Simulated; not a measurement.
# Br on the As site in AlAs: how the atoms around it move

Br on the As site in AlAs, a crystal with space group F4̄3m: charge state −1, in a supercell of 54 atoms whose total spin moment was set to 1 μB. The atoms were relaxed with r²SCAN.

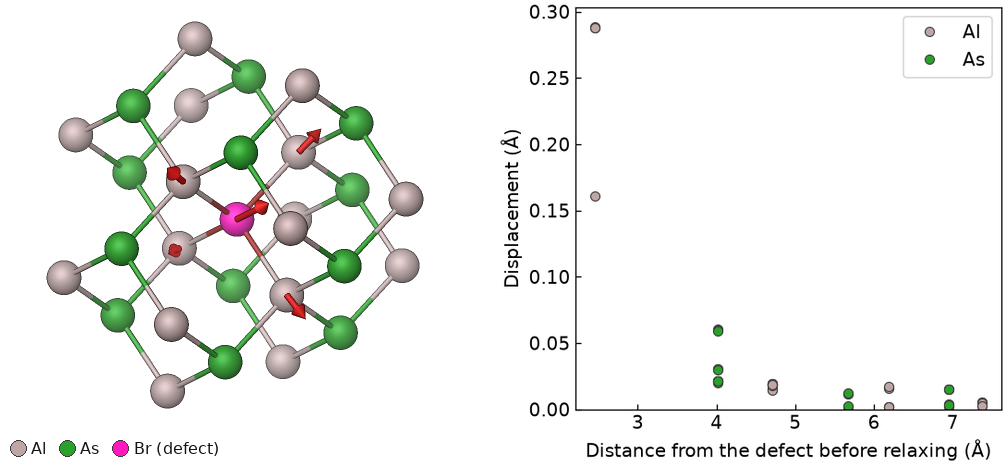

Left: the surroundings of the defect before relaxing, with arrows 3 times as long as the displacements. Right: how far each other atom moves.

The nearest neighbours of the Br atom are four Al. Their distance from it grows from 2.46 to 2.74 Å on average. They don't all do so alike: afterwards they lie between 2.62 and 3.07 Å away. Br itself leaves the site's centre by 0.46 Å. The largest displacement of another atom is 0.29 Å; beyond 6.0 Å, half the shortest distance between a defect and its periodic image, no atom moves by more than 0.02 Å.

Run time: 47 min on 4 threads of Arm Neoverse V1, shared host (relaxation of atoms, r2SCAN, spin-polarised, Al27As26Br, 54 atoms, charge -1, k-mesh 2×2×2, cutoff 500 eV).
